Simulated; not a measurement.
# Migration path: V_O in B₂O₃

An O vacancy in B₂O₃ (Cmc2₁), in a supercell of 80 atoms with charge +2. A path for an O atom between two relaxed sites was found by the nudged elastic band method with three images, the highest of which climbs to the saddle (PBEsol). Points are images; the line only guides the eye.

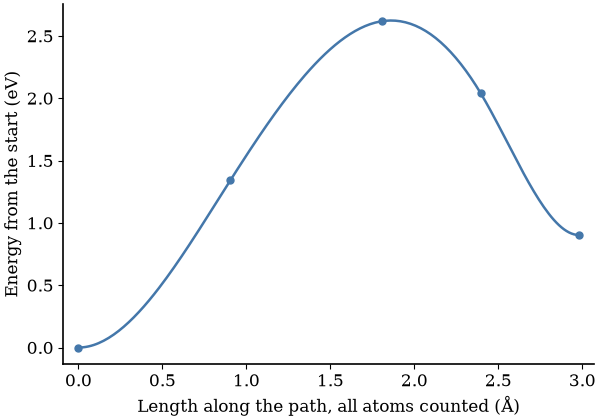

The barrier is 2.62 eV forwards and 1.72 eV back; the end lies 0.90 eV above the start. At the highest image the moving O atom is 1.27 Å from its nearest neighbour, a B atom, against 1.36 Å at the start. With an assumed attempt frequency of 10¹³ per second, that means practically no hops at 500 K. No image-charge correction is applied; it largely cancels along a path at fixed charge.

Unless a measurement is named, the values are calculated.

Cost of the run (nudged elastic band, PBEsol, B32O47, 79 atoms, charge +2, k-mesh 1×1×1, cutoff 420 eV): 4.8 min of wall time on 4 threads of Arm Neoverse V1, shared host.
